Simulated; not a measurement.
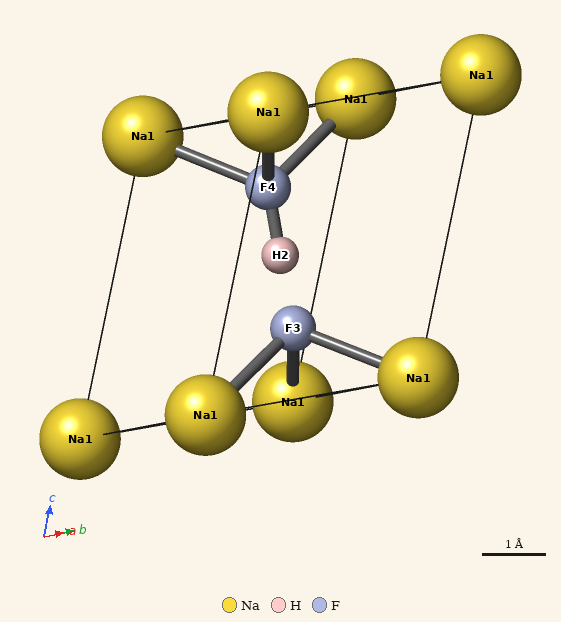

*The structure (ball-and-stick view of the reduced cell, seen at an oblique angle; atoms are numbered from 1 in the order of the input).*

## Single-point calculation of NaHF2

The run: single-point calculation of NaHF2 (4 atoms in the cell). Method and program: DFT, PBE, all-electron LAPW, no spin polarisation.

The structure derives from an entry of the Crystallography Open Database. Figures and captions count atoms from 1; the log counts them from 0 in places.

### Log
```
Na: projections on atomic orbitals take those of the free atom 1s2 2s2 2p6 3s1, of charge +0.00 (hamiltonian.pseudopotentials.projection_atoms)
H: projections on atomic orbitals take those of the free atom 1s1, of charge +0.00 (hamiltonian.pseudopotentials.projection_atoms)
F: projections on atomic orbitals take those of the free atom 1s2 2s2 2p5, of charge +0.00 (hamiltonian.pseudopotentials.projection_atoms)
LAPW: plane waves up to 13.398 Å⁻¹, error target 1.0e-3 eV per atom; small_component_spin mean_spin; H in spheres of 0.383 Å, 1 of its electrons in bands, Dirac shells []; F in spheres of 0.722 Å, 9 of its electrons in bands, Dirac shells []; Na in spheres of 0.750 Å, 11 of its electrons in bands, Dirac shells [] (how accurate: hamiltonian.pseudopotentials.lapw.basis_error, Limitations)
Engine: dft, aarch64-unknown-linux-gnu
Pseudopotentials: kind: all_electron
Pseudopotential: Na, LAPW, valence charge 11, lapw/all_electron/scalar/gaussian/Na, Koelling and Harmon's equation, gaussian nucleus
Pseudopotential: H, LAPW, valence charge 1, lapw/all_electron/scalar/gaussian/H, Koelling and Harmon's equation, gaussian nucleus
Pseudopotential: F, LAPW, valence charge 9, lapw/all_electron/scalar/gaussian/F, Koelling and Harmon's equation, gaussian nucleus
Functional definition: PBE
  parameter kappa = 0.804
  parameter beta = 0.06672455060314922
  exchange = pbe_x(kappa = kappa, mu = beta*pi^2/3)
  correlation = pbe_c(beta = beta)
Crystal: 4 atoms, lattice volume = 47.904 Å³
Basis set: ecut = 683.9554524602951 eV, 1945 PW (Γ), FFT grids on a1−a3, a2−a3, a3, exchange–correlation at level 2
Bands: 19, of which v1, the nominal top of the filled ones, is band 15 counted from 1 (14 counted from 0)
Symmetry: 6 space group operations
Space group: R3m (ITA 160), of the structure as read, at distance tolerance 3.6e-5 Å
k-points: 44 of 343 (time reversal used)
Non-local potential: Na, projectors of the file, none
Non-local potential: H, projectors of the file, none
Non-local potential: F, projectors of the file, none
Initial density: superposition of atomic densities (chi_scale 0.1, normalization cell, long waves kept (reshape's long-wave potential 0.10 eV rms))
Initial wavefunctions: plane waves of lowest kinetic energy (no species holds an atomic orbital)
Functional: x = pbe(κ = 0.804, μ = 0.2195149727645171), c = pbe(β = 0.06672455060314922)
iter 1 solved again at ethr=9.93e-3 eV; its pass at ethr=1.00e-1 eV (dr2=2.98e0 eV) is discarded
SCF iter   1: F=—  HF=-9878.257255 eV  |F-HF|=—  |Δ(HF+E_count)|=         —  Δρ=7.69e-2  dr2=2.98e0  ethr=9.93e-3  ⟨swp⟩=2.0  Hψ=5540  notcnv=0
preconditioner: auto → none  [insulator: Δε(μ)=8.835 eV  Ē_g=23.334 eV  σ=0.050 eV  W_gap=1.00  n_scr=14 (ndim 8)  ℏωp=25.2 eV  f_vac=0.123  D(μ)=0.00/eV (n_scr^D=0)  ε∞_Penn≈2.2]
iter 2 solved again at ethr=4.04e-4 eV; its pass at ethr=9.92e-3 eV (dr2=1.21e-1 eV) is discarded
SCF iter   2: F=—  HF=-9877.116235 eV  |F-HF|=—  |Δ(HF+E_count)|=    1.14e0  S|Δr|=    0.00e0  Δρ=2.61e-2  dr2=1.21e-1  ethr=4.04e-4  ⟨swp⟩=2.2  Hψ=4585  notcnv=0  defer=2
SCF iter   3: F=—  HF=-9876.960584 eV  |F-HF|=—  |Δ(HF+E_count)|=   1.56e-1  S|Δr|=    0.00e0  Δρ=9.91e-3  dr2=5.23e-2  ethr=4.04e-4  ⟨swp⟩=3.0  Hψ=2867  notcnv=0
SCF iter   4: F=—  HF=-9876.965119 eV  |F-HF|=—  |Δ(HF+E_count)|=         —  Δρ=2.59e-3  dr2=2.57e-3  ethr=1.74e-4  ⟨swp⟩=3.0  Hψ=2679  notcnv=0
the basis was enlarged: its passes take 75.0 KiB over the memory plan, 1 of 1 planned eigensolver slots
SCF iter   5: F=—  HF=-9876.963976 eV  |F-HF|=—  |Δ(HF+E_count)|=   1.14e-3  S|Δr|=    0.00e0  Δρ=7.85e-4  dr2=1.73e-4  ethr=8.58e-6  ⟨swp⟩=3.0  Hψ=2671  notcnv=0
SCF iter   6: F=—  HF=-9876.963965 eV  |F-HF|=—  |Δ(HF+E_count)|=   1.08e-5  S|Δr|=    0.00e0  Δρ=2.02e-4  dr2=1.02e-5  ethr=5.77e-7  ⟨swp⟩=2.9  Hψ=2440  notcnv=0
SCF iter   7: F=—  HF=-9876.963987 eV  |F-HF|=—  |Δ(HF+E_count)|=   2.25e-5  S|Δr|=    0.00e0  Δρ=3.22e-5  dr2=5.48e-7  ethr=3.41e-8  ⟨swp⟩=3.0  Hψ=2591  notcnv=0
SCF iter   8: F=-9876.963988 eV  HF=-9876.963988 eV  |F-HF|=1.08e-8  |Δ(HF+E_count)|=   2.24e-7  S|Δr|=    0.00e0  Δρ=3.79e-6  dr2=3.99e-9  ethr=1.83e-9  ⟨swp⟩=3.0  Hψ=2596  notcnv=0
SCF 1 converged in 8 iterations: F = -9876.963988 eV  dr2 = 3.99e-9
SCF converged after 8 iterations
Stability not checked: this state was not tested for a lower state beside it, because cold or Methfessel-Paxton smearing, or corrected tetrahedra, fill the levels in a way that the test cannot read (fill_not_monotonic; see scf.lower_state_search)
Free energy (F): -9876.963988 eV
Harris-Foulkes:  -9876.963988 eV  (|F-HF|=1.08e-8)
Internal energy: -9876.963988 eV  (E = F + TS)
E sigma→0 (E₀):  -9876.963988 eV
Fermi energy:    1.708307 eV
Step filling:    the computed levels leave a gap of 6.9467 eV = 138.9 smearing widths at the electron count; against every level under it full and every level over it empty, smearing changes F+E_penalty+E_count by +0.00e0 meV and its σ→0 estimate by +0.00e0 meV
--- Per-component energies (eV) ---
  E_band       = -5003.413804
  E_kinetic    = 9875.899507
  E_xc         = -969.111401
  E_electrostatic = -18783.752094  (all electrons and nuclei)
  E_smearing   = -0.000000  (= −TS)
  E_closure    = 0.000000  (closes the sum)
  E_atoms      = -9859.622710  (free atoms, spherical and without spin; not in F)
  Σ components = -9876.963988   (vs F -9876.963988, Δ=0.00e0)
  Basis errors (estimates in eV, not in F): energy 6.0e-4 per atom: plane waves 5.6e-4 (3.5e-4 summed), levels above the bands 0.0e0, relativity 2.2e-7, radial functions 3.4e-5, core shells 0.0e0; eigenvalues (radial functions only) 1.4e-4; not estimated: angular momenta, meshes, grids; target (lapw.basis_error) 1.0e-3; muffin-tin radii H 0.383 Å, F 0.722 Å, Na 0.750 Å
--- Forces (eV/Å), atoms counted from 1 ---
  atom   1  Na     0.00000000     0.00000000     0.07079317
  atom   2  H     -0.00000000    -0.00000000    -0.32483700
  atom   3  F      0.00000000     0.00000000     0.19456908
  atom   4  F      0.00000000     0.00000000     0.05948480
  max |Σ_I F_I| component: 1.00e-5 eV/Å
--- Stress (GPa, compression-positive) ---
        1.435330       0.000000       0.000000
        0.000000       1.435330       0.000000
        0.000000       0.000000       1.440261
  P = ⅓ Tr σ = 1.4370 GPa (14.370 kbar)
--- Band table (eV; the first three rows and the last of 44) ---
  k-point 0: bands = ["-1025.1175", "-653.0117", "-652.5259", "-48.3495", "-22.3622", "-21.1697", "-20.2427", "-20.2427", "-20.0308", "-6.7310", "-2.4550", "-2.4550", "-2.0098", "-1.9234", "-1.9234", "5.1817", "11.0987", "13.1339", "15.4831"]
  k-point 1: bands = ["-1025.1175", "-653.0117", "-652.5259", "-48.3486", "-22.3620", "-21.1378", "-20.2460", "-20.2270", "-20.0726", "-6.6430", "-2.6882", "-2.4826", "-2.1043", "-1.9611", "-1.9438", "5.7825", "10.9990", "13.6357", "14.9061"]
  k-point 2: bands = ["-1025.1175", "-653.0117", "-652.5259", "-48.3468", "-22.3641", "-21.0633", "-20.2534", "-20.2080", "-20.1455", "-6.4967", "-3.1285", "-2.5426", "-2.1975", "-2.0941", "-1.9900", "7.1509", "11.2771", "12.9660", "14.1155"]
  k-point 43: bands = ["-1025.1175", "-653.0117", "-652.5259", "-48.3494", "-22.3437", "-21.0988", "-20.2427", "-20.2427", "-20.1613", "-6.1788", "-2.8797", "-2.5953", "-2.5953", "-1.7651", "-1.7651", "6.8835", "8.0510", "14.3424", "17.4420"]
--- Löwdin populations: 4 sites ---
  site symbol       q [e]
     0     Na     10.1967
     1      H      0.5650
     2      F      9.5958
     3      F      9.5591
  spilling = 0.002782 (of n_electrons = 30.000000)
```

### File populations.tsv
```
# site	symbol	l	j	q
# orbitals = lowdin
# n_electrons = 30.000000
# spilling = 0.002782
# projection_atom_Na: 1s2 2s2 2p6 3s1
# projection_atom_H: 1s1
# projection_atom_F: 1s2 2s2 2p5
0	Na	0_1S	-	1.999915
0	Na	0_2S	-	1.989978
0	Na	0_3S	-	0.209276
0	Na	1_2P	-	5.997489
1	H	0_1S	-	0.565014
2	F	0_1S	-	1.999117
2	F	0_2S	-	1.877355
2	F	1_2P	-	5.719329
3	F	0_1S	-	1.998927
3	F	0_2S	-	1.860229
3	F	1_2P	-	5.699905
```

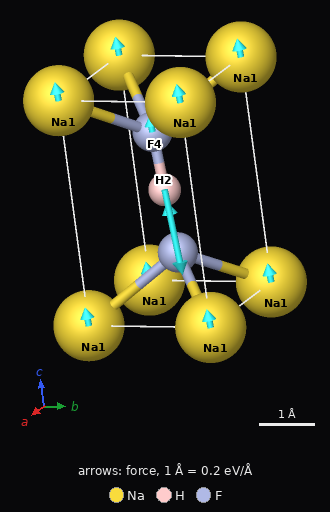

*Forces on the atoms as teal arrows (ball-and-stick view of the reduced cell, seen slightly off an axis; atoms are numbered from 1 in the order of the input).*

The largest act on H2 (0.32 eV/Å); F3 (0.19 eV/Å). The geometry is not a stationary point of this energy.

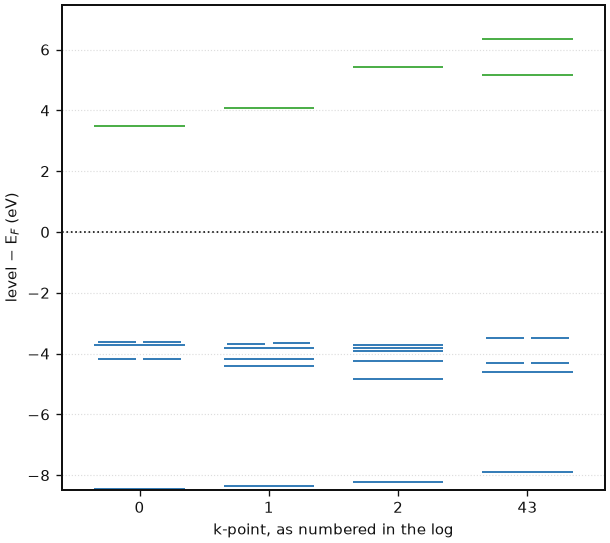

*Kohn–Sham levels near the Fermi level (dotted) at the few k-points that the log prints; levels within 0.02 eV of each other stand side by side.*

Among these points the highest filled and lowest empty levels are 6.95 eV apart, which is the gap on the mesh.

This output came from the following input.

### Input
```yaml
crystal:
  lattice:
    - [1.737, 1.0028574176, 4.5833333333]
    - [-1.737, 1.0028574176, 4.5833333333]
    - [0.0, -2.0057148352, 4.5833333333]
  atoms:
    - { symbol: Na, position: [0.0, 0.0, 0.0] }
    - { symbol: H, position: [0.50206, 0.50206, 0.50206] }
    - { symbol: F, position: [0.41554, 0.41554, 0.41554] }
    - { symbol: F, position: [0.5824, 0.5824, 0.5824] }
kpoints:
  mp_grid: { grid: [7, 7, 7], shift: [0.5, 0.5, 0.5] }
scf:
  occupations: { method: methfessel_paxton, width: 0.05 }
hamiltonian:
  xc: pbe
  pseudopotentials: { kind: all_electron, lapw: { basis_error: 0.001 } }
output:
  forces: true
  stress: true
  eigenvalues: true
  populations: true
```

Run as:
```bash
dft run input.yaml --threads 1 --pin off --max-ram 3072MiB --backend cpu --events-out ev --progress --plain --runs-dir out
```

### Summary

```json
{"quantity": "outcome", "value": "converged"}
{"quantity": "space group (tolerance 0.01 Å)", "value": "R3m (160)"}
{"quantity": "electrons in bands (core shells apart)", "value": "30"}
{"quantity": "free energy", "value": "−9876.9640 eV"}
{"quantity": "Fermi energy", "value": "1.708 eV"}
{"quantity": "gap on the k-point mesh", "value": "6.95 eV"}
{"quantity": "pressure", "value": "1.44 GPa"}
{"quantity": "largest force (length of the vector)", "value": "0.325 eV/Å"}
{"quantity": "hardware", "value": "1 thread of Arm Neoverse V1, 24 GiB of memory available, shared host"}
{"quantity": "wall time", "value": "80 s"}
{"quantity": "peak memory", "value": "0.5 GiB"}
```

### Notes

Settings chosen away from the usual ones: scf.occupations.method = "methfessel_paxton", scf.occupations.width = 0.05, kpoints.mp_grid.shift = [0.5, 0.5, 0.5].
